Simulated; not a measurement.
# Formation energy and levels of the substitutional impurity N_O in YScO3 (Pnma)

Wanted: the transition levels of a substitutional impurity in YScO3 (Pnma), from a cell of 40 host atoms with 1 O taken out and 1 N put in.

Calculated with an electronic-structure code; place-levels on PBEsol runs: charge-transition levels and formation energies with image-charge correction and potential alignment at the atomic sites; PAW set soft_1.

## 1. Set-up

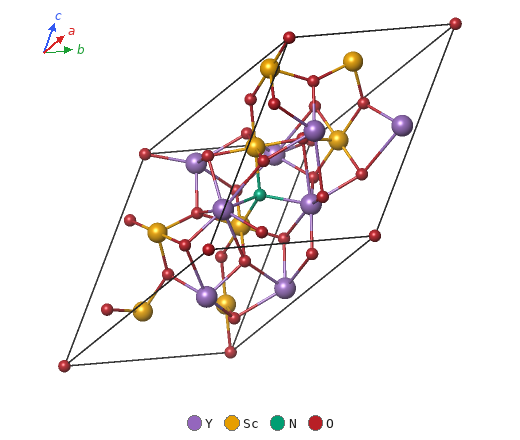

The cell as given, from a free direction (yttrium purple, scandium orange, nitrogen teal, oxygen red). Bonds to atoms that aren't drawn are left out. Some periodic images of atoms are drawn too.

The cell holds 40 atoms: 8 Y, 8 Sc, 1 N and 23 O. Cell: a = 9.539 Å, b = 7.833 Å, c = 9.708 Å, α = 64.9°, β = 48.0°, γ = 67.1°. It derives from YScO3 (space group Pnma). Nearest the centre at fractional (0.469, 0.162, 0.781): N17 at 0.00 Å, Sc16 at 2.11 Å, Sc9 at 2.11 Å, Y8 at 2.21 Å, Y4 at 2.30 Å, O21 at 2.87 Å, O19 at 2.87 Å, O25 at 2.90 Å.

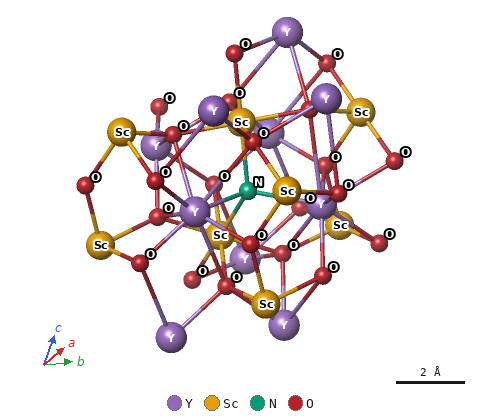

The atoms within 5 Å of the centre.

Known beforehand: the electronic dielectric constant, (4.84, 4.59, 4.85), and the static one, (22.17, 34.23, 25.60), computed on the host (DFPT, PBEsol).

The cell's shortest repeat is 7.8 Å.

## 2. The runs of each charge state

A transition level is the Fermi level at which two charge states cost the same, so each charge needs its own total energy, at its own relaxed structure.

Each atom starts 0.03 Å or so off its site in a random direction: a symmetric start keeps its symmetry, and would miss off-centre moves and Jahn–Teller distortions. Forces are taken at one point at (¼, ¼, ¼). The cell holds 1 electron more than the neutral one, with a uniform background that keeps it neutral on the whole.

The sampling was tested on the host first: at the k-points planned (1x1x1 shifted 0.25 0.25 0.25) its energy lies 0.010 eV an atom from the dense-mesh value, under the bound of 0.02 eV set for this test; that bounds the host's error, not the defect's.

One state's input; the others differ in charge, spin, start and seed, and in occupations where the table says so.

Contents of qm1.relax/input.yaml:

```yaml
crystal:
  lattice:
    - [0.0, 7.86995406, 5.3903952]
    - [5.68347066, 0.0, 5.3903952]
    - [5.68347066, 7.86995406, 0.0]
  atoms:
    - { symbol: "Y", position: [0.39653497, 0.58299576, 0.35346503] }
    - { symbol: "Y", position: [0.89653497, 0.08299576, 0.85346503] }
    - { symbol: "Y", position: [0.08299576, 0.39653497, 0.16700424] }
    - { symbol: "Y", position: [0.58299576, 0.89653497, 0.66700424] }
    - { symbol: "Y", position: [0.41700424, 0.10346503, 0.33299576] }
    - { symbol: "Y", position: [0.91700424, 0.60346503, 0.83299576] }
    - { symbol: "Y", position: [0.10346503, 0.91700424, 0.14653497] }
    - { symbol: "Y", position: [0.60346503, 0.41700424, 0.64653497] }
    - { symbol: Sc, position: [0.25, 0.25, 0.75] }
    - { symbol: Sc, position: [0.75, 0.75, 0.25] }
    - { symbol: Sc, position: [0.0, 0.0, 0.5] }
    - { symbol: Sc, position: [0.5, 0.5, 0.0] }
    - { symbol: Sc, position: [0.25, 0.75, 0.75] }
    - { symbol: Sc, position: [0.75, 0.25, 0.25] }
    - { symbol: Sc, position: [0.0, 0.5, 0.5] }
    - { symbol: Sc, position: [0.5, 0.0, 0.0] }
    - { symbol: "N", position: [0.46864062, 0.16161532, 0.78135938] }
    - { symbol: O, position: [0.96864062, 0.66161532, 0.28135938] }
    - { symbol: O, position: [0.40867012, 0.78277039, 0.02294842] }
    - { symbol: O, position: [0.90867012, 0.28277039, 0.52294842] }
    - { symbol: O, position: [0.22705158, 0.96438892, 0.84132988] }
    - { symbol: O, position: [0.72705158, 0.46438892, 0.34132988] }
    - { symbol: O, position: [0.28277039, 0.40867012, 0.28561108] }
    - { symbol: O, position: [0.78277039, 0.90867012, 0.78561108] }
    - { symbol: O, position: [0.46438892, 0.22705158, 0.46722961] }
    - { symbol: O, position: [0.96438892, 0.72705158, 0.96722961] }
    - { symbol: O, position: [0.16161532, 0.96864062, 0.58838468] }
    - { symbol: O, position: [0.66161532, 0.46864062, 0.08838468] }
    - { symbol: O, position: [0.33838468, 0.53135938, 0.91161532] }
    - { symbol: O, position: [0.83838468, 0.03135938, 0.41161532] }
    - { symbol: O, position: [0.21722961, 0.09132988, 0.21438892] }
    - { symbol: O, position: [0.71722961, 0.59132988, 0.71438892] }
    - { symbol: O, position: [0.03561108, 0.27294842, 0.03277039] }
    - { symbol: O, position: [0.53561108, 0.77294842, 0.53277039] }
    - { symbol: O, position: [0.09132988, 0.71722961, 0.47705158] }
    - { symbol: O, position: [0.59132988, 0.21722961, 0.97705158] }
    - { symbol: O, position: [0.27294842, 0.53561108, 0.65867012] }
    - { symbol: O, position: [0.77294842, 0.03561108, 0.15867012] }
    - { symbol: O, position: [0.03135938, 0.33838468, 0.71864062] }
    - { symbol: O, position: [0.53135938, 0.83838468, 0.21864062] }
  host:
    repeats: [1, 1, 1]
    atoms:
      - { symbol: "Y", position: [0.39653497, 0.58299576, 0.35346503] }
      - { symbol: "Y", position: [0.89653497, 0.08299576, 0.85346503] }
      # ... 38 more atoms of the perfect host
total_charge: -1
basis:
  ecutwfc: 420
  xc_grid: 2
hamiltonian:
  xc: pbesol
  pseudopotentials: { kind: paw, paw: { folder: soft_1 }, xc_functional: pbe }
kpoints:
  mp_grid: { grid: [1, 1, 1], shift: [0.25, 0.25, 0.25] }
scf:
  occupations: { method: fixed }
  max_iter: 100
output:
  forces: true
  charged_corrections:
    epsilon: [4.84, 4.59, 4.85]
    static_epsilon: [22.17, 34.23, 25.6]
    defect_position: [0.468641, 0.161615, 0.781359]
relax:
  f_tol: 0.03
  max_steps: 80
  random_displacement: { amplitude: 0.03, seed: 1641 }
checkpoint:
  write: "../qm1.relax.run"
  compress: false
  write_wavefunctions: true
  write_every: 100000
```

Launch:

```sh
dft run input.yaml --threads 4 --pin off --max-ram 15073MiB --backend cpu --events-out ev --progress --plain --runs-dir out
```

The run of this state that the levels use, under PBEsol:

Contents of qm1.point/input.yaml:

```yaml
crystal:
  checkpoint: "../qm1.relax.run"
  host: checkpoint
total_charge: -1
basis:
  ecutwfc: 420
  xc_grid: 2
hamiltonian:
  xc: pbesol
  pseudopotentials: { kind: paw, paw: { folder: soft_1 }, xc_functional: pbe }
kpoints:
  mp_grid: { grid: [1, 1, 1], shift: [0.25, 0.25, 0.25] }
scf:
  occupations: { method: fixed }
  max_iter: 100
output:
  forces: true
  eigenvalues: true
  charged_corrections:
    epsilon: [4.84, 4.59, 4.85]
    static_epsilon: [22.17, 34.23, 25.6]
    defect_position: [0.468641, 0.161615, 0.781359]
  eigenstates: { localisation: true }
  populations: true
  band_densities: [{ bands: [v1, v1] }, { bands: [c1, c1] }]
  write_density: true
  write_potential: true
  volumetric_format: npy
  elf: true
checkpoint:
  read: "../qm1.relax.run"
  write: "../qm1.point.run"
  compress: false
  write_wavefunctions: false
  write_every: 100000
```

Relaxations under PBEsol at one point at (¼, ¼, ¼); times on 4 threads of Arm Neoverse V2, shared host:

| charge | moment (μB) | occupations | outcome | steps | largest displacement against the far atoms (Å) | time |
| --- | --- | --- | --- | --- | --- | --- |
| −1 | 0 | fixed | converged | 5 | 0.10 | 22 s |
| 0 | 1 | fixed | converged | 7 | 0.08 | 62 s |

Single points under PBEsol at one point at (¼, ¼, ¼); times on 4 threads of Arm Neoverse V2, shared host:

| charge | moment (μB) | occupations | outcome | time |
| --- | --- | --- | --- | --- |
| −1 | 0 | fixed | converged | 4.7 s |
| 0 | 1 | fixed | converged | 13 s |

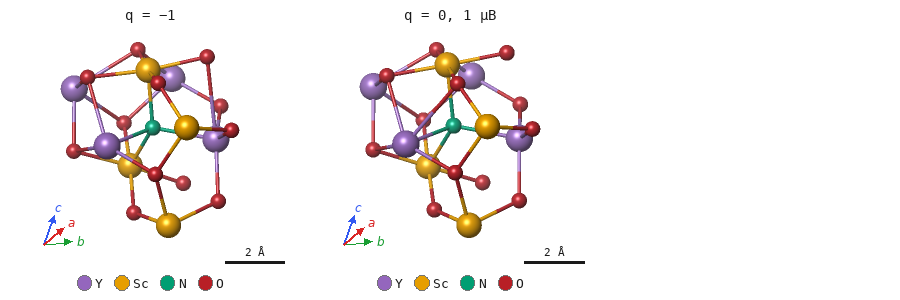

The structures near the centre after relaxation with PBEsol, by charge.

Distances (Å) from N17 to the nearest atoms after relaxation with PBEsol:

| charge | moment (μB) | 1. | 2. | 3. | 4. | 5. | 6. |
| --- | --- | --- | --- | --- | --- | --- | --- |
| −1 | 0 | Sc 2.04 | Sc 2.04 | Y 2.20 | Y 2.30 | O 2.91 | O 2.91 |
| 0 | 1 | Sc 2.15 | Sc 2.15 | Y 2.27 | Y 2.35 | O 2.91 | O 2.92 |

## 3. place-levels, PBEsol, one point at (¼, ¼, ¼)

A charged cell interacts with its images and the background, and its potential has another zero than the host's. place-levels removes the first by a point-charge model, screened by the static dielectric constant since the ions have relaxed around the charge, and the second by comparing potentials at atoms far from the defect.

The host is a run of the defect-free crystal in the same cutoffs, grids and k-points, so that basis and sampling errors cancel in part in the differences. Its band edges come from a run of the primitive cell that searches the zone for them. Chemical potentials are energies per atom of O (O2 molecule) and N (N2 molecule), run with the same functional and cutoff.

Contents of levels.point.yaml:

```yaml
host:
  run: host.point.run
  levels_from: { run: edges.point.run }
states: [qm1.point.run, q0_M1.point.run]
geometry_from:
  qm1.point.run: qm1.relax.run
  q0_M1.point.run: q0_M1.relax.run
  host.point.run: host.relax.run
chemical_potentials:
  O:
    energy: -558.291301
    dataset: <sha256 of the dataset>
  "N":
    energy: -378.476431
    dataset: "<sha256 of the dataset>"
epsilon: [4.84, 4.59, 4.85]
static_epsilon: [22.17, 34.23, 25.6]
vertical:
  - { from: qm1.point.run, to: qm1.point_neutral.run }
```

Launch:

```sh
dft place-levels levels.point.yaml -- --threads 4 --pin off --max-ram 15073MiB
```

Numbers of over 12 decimals in the logs are rounded to 6 here.

The log of the run:

```text
[... repeated set-up lines and file paths are left out, and long positions are rounded to six places ...]
(0/-1) 0.982 eV above the valence edge, 3.528 eV under the conduction edge
formation energy of charge 0: +5.641 eV with the Fermi level at the valence edge
formation energy of charge -1: +6.623 eV with the Fermi level at the valence edge
vertical -1 to 0: no energy, since no alignment is typed
  the change from vertical[0].from (qm1.point.run) to vertical[0].to (qm1.point_neutral.run): by its potential at epsilon [4.84, 4.59, 4.85] it stands at 0.467 0.159 0.786, with an rms radius of about 2.0 Å (1.3 1.1 1.2 Å across the planes of the cell's [...]
  edges by pbesol of host.levels_from (edges.point.run), its mesh sampled to repeats of 26.95 Å (the valence edge +0.095 eV and the conduction edge -0.032 eV from those of the host's own run), gap 4.510 eV; the host is sampled to repeats of 7.83 Å
  the defect's cells are sampled to repeats of 7.83 Å, like sampling
  charge 0: +0.000 eV for its dipole among its images, +0.000 omitted
  charge -1: -60599.6968 eV with its correction of +0.063 eV, at epsilon [22.17, 34.23, 25.6], aligned at sites: +0.0354 eV, mean over 19 atomic sites at or beyond 3.92 Å from the host's site at [0.4684, 0.1618, 0.7815] by the defect at [0.4686, 0.1616, [...]
  of states[1] (q0_M1.point.run): its displacements don't fall off away from the defect: farther atoms stand 0.026 Å off the host's places. [...]
  of states[0] (qm1.point.run): it parts from the run at its places by a charge that spreads by about 1.3 Å along one vector (1.2 Å or more is wide), by its potential at epsilon [4.84, 4.59, 4.85], taken for that of held ions (one typed too small widens it), [...]
  of vertical[0].from (qm1.point.run): its displacements don't fall off away from the defect: farther atoms stand 0.042 Å off the host's places. [...]
  of vertical[0].to (qm1.point_neutral.run): its displacements don't fall off away from the defect: farther atoms stand 0.042 Å off the host's places. [...]
```

It took 0.16 s on 4 threads of Arm Neoverse V2, shared host.

Under PBEsol the gap is 4.51 eV, (0/−1) 0.98 eV.

Levels between the charges placed, in eV above the valence top:

|  | gap (eV) | (0/−1) |
| --- | --- | --- |
| PBEsol | 4.51 | 0.98 |

Corrections by state:

| charge | moment (μB) | image terms and alignment (eV) | band filling (eV) | ε used | over the lowest of its charge, as the program ranks them, band filling apart (eV) |
| --- | --- | --- | --- | --- | --- |
| 0 | 1.0 | 0.000 | - | - | 0.000 |
| −1 | 0.0 | 0.063 | - | principal values (22.17, 25.60, 34.23) | 0.000 |

The charged structures listed were also run neutral, and place-levels reads from each pair, by the potential or the spins, how wide the charge is by which they differ; that can be the carrier of either run.

| charge | rms radius (Å) | spread where it is widest against the cell (Å) | wide from (Å) | reading |
| --- | --- | --- | --- | --- |
| −1 | 2.0 | 1.30 | 1.21 | wide |

The neutral runs of these pairs need not share the spin of the lowest neutral state, and very wide values only mean spread over the cell.

From the program's caveats on the states, each cut to its opening words:

- charge 0 (1 μB): its displacements don't fall off away from the defect: farther atoms stand 0.026 Å off the host's places
- charge −1: it parts from the run at its places by a charge that spreads by about 1.3 Å along one vector (1.2 Å or more is wide), by its potential at epsilon [4.84, 4.59, [...]
- charge −1: its displacements don't fall off away from the defect: farther atoms stand 0.042 Å off the host's places

Chemical potentials of the elements' reference phases, run alike. Formation energy by charge state (elemental references; gap 4.51 eV):

| charge | at valence top (eV) | at conduction bottom (eV) | correction included (eV) |
| --- | --- | --- | --- |
| 0 | 5.64 | 5.64 | 0.00 |
| −1 | 6.62 | 2.11 | 0.06 |

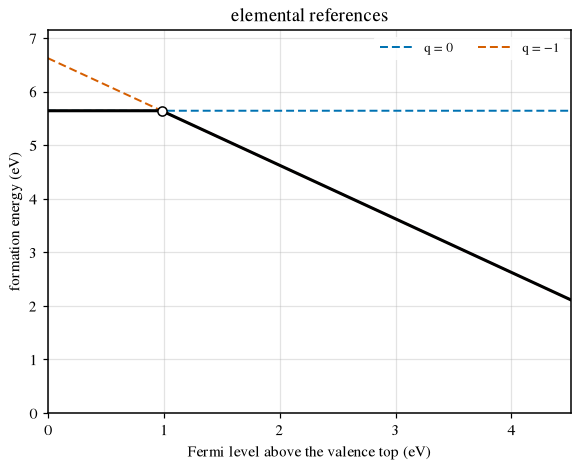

Formation energy against Fermi level; the thick line follows the lowest charge state and circles mark the transition levels.

## 4. Levels against the band edges, PBEsol, threads 1

Contents of qm1.s0/input.yaml:

```yaml
crystal:
  checkpoint: "../qm1.relax.run"
  host: checkpoint
total_charge: -1
basis:
  ecutwfc: 420
  xc_grid: 2
hamiltonian:
  xc: pbesol
  pseudopotentials: { kind: paw, paw: { folder: soft_1 }, xc_functional: pbe }
kpoints:
  mp_grid: { grid: [1, 1, 1], shift: [0.25, 0.25, 0.25] }
scf:
  occupations: { method: fixed }
  max_iter: 100
output:
  forces: true
  eigenvalues: true
  charged_corrections:
    epsilon: [4.84, 4.59, 4.85]
    static_epsilon: [22.17, 34.23, 25.6]
    defect_position: [0.468641, 0.161615, 0.781359]
checkpoint:
  write: "../qm1.s0.run"
  compress: false
  write_wavefunctions: false
  write_every: 100000
```

It took 25 s on 1 thread; peak memory 0.86 GiB.

Contents of levels.s0.yaml:

```yaml
host:
  run: host.s0.run
  levels_from: { run: edges.s0.run }
states: [qm1.s0.run, q0_M1.s0.run]
geometry_from:
  qm1.s0.run: qm1.relax.run
  q0_M1.s0.run: q0_M1.relax.run
  host.s0.run: host.relax.run
```

Launch:

```sh
dft place-levels levels.s0.yaml -- --threads 1 --pin off --max-ram 15073MiB
```

The log of the run:

```text
(0/-1) 0.982 eV above the valence edge, 3.528 eV under the conduction edge
  edges by pbesol of host.levels_from (edges.s0.run), its mesh sampled to repeats of 26.95 Å (the valence edge +0.095 eV and the conduction edge -0.032 eV from those of the host's own run), gap 4.510 eV; the host is sampled to repeats of 7.83 Å
[... the lines on each state left out ...]
```

It took 0.12 s on 1 thread.

Under PBEsol the gap is 4.51 eV, (0/−1) 0.98 eV; the stage before (PBEsol) gave a gap of 4.51 eV and levels within 0.00 eV of these.

## 5. Placing the levels, PBEsol, threads 2

qm1.s1/input.yaml, as its differences from qm1.s0/input.yaml of step 4:

```diff
@@ -23,3 +23,3 @@
 checkpoint:
-  write: "../qm1.s0.run"
+  write: "../qm1.s1.run"
   compress: false
```

It took 13 s on 2 threads; peak memory 0.88 GiB; 25 s of CPU time.

Contents of levels.s1.yaml:

```yaml
host:
  run: host.s1.run
  levels_from: { run: edges.s1.run }
states: [qm1.s1.run, q0_M1.s1.run]
geometry_from:
  qm1.s1.run: qm1.relax.run
  q0_M1.s1.run: q0_M1.relax.run
  host.s1.run: host.relax.run
```

Launch:

```sh
dft place-levels levels.s1.yaml -- --threads 2 --pin off --max-ram 15073MiB
```

The log of the run:

```text
(0/-1) 0.982 eV above the valence edge, 3.528 eV under the conduction edge
[...]
[... the lines on each state left out ...]
```

Run time: 0.13 s. Hardware: 2 threads.

Under PBEsol the gap is 4.51 eV, (0/−1) 0.98 eV; the stage before (PBEsol) gave a gap of 4.51 eV and levels within 0.00 eV of these.

## 6. Levels against the band edges, PBEsol, threads 4

qm1.s2/input.yaml, as its differences from qm1.s1/input.yaml of step 5:

```diff
@@ -23,3 +23,3 @@
 checkpoint:
-  write: "../qm1.s1.run"
+  write: "../qm1.s2.run"
   compress: false
```

Wall time 6.9 s (4 threads); peak memory 0.9 GiB.

Contents of levels.s2.yaml:

```yaml
host:
  run: host.s2.run
  levels_from: { run: edges.s2.run }
states: [qm1.s2.run, q0_M1.s2.run]
geometry_from:
  qm1.s2.run: qm1.relax.run
  q0_M1.s2.run: q0_M1.relax.run
  host.s2.run: host.relax.run
```

Launch:

```sh
dft place-levels levels.s2.yaml -- --threads 4 --pin off --max-ram 15073MiB
```

The log of the run:

```text
(0/-1) 0.982 eV above the valence edge, 3.528 eV under the conduction edge
[...]
[... the lines on each state left out ...]
```

Wall time 0.13 s (4 threads).

Under PBEsol the gap is 4.51 eV, (0/−1) 0.98 eV; the stage before (PBEsol) gave a gap of 4.51 eV and levels within 0.00 eV of these.

(Continued in part 2 of 2.)

[Logs are printed without paths, hosts, clocks, repeated set-up lines and the standing remarks that a program may print on its own settings, such as how far it seeks lower states.]

[Hosts, paths, dates, database ids (printed as entryN), source tags and the programs' standing remarks are cut or masked in the printed files.]

[Where a table of states has a column of steps, it counts the stored structures, which are thinned; the runs took as many ionic steps or more.]

[A defect's name tells the site on which it was built; relaxed atoms can leave that site.]

[For some hosts the program warned that the k-mesh of the response run may be too coarse for force constants and the static dielectric constant; such warnings are not shown here.]
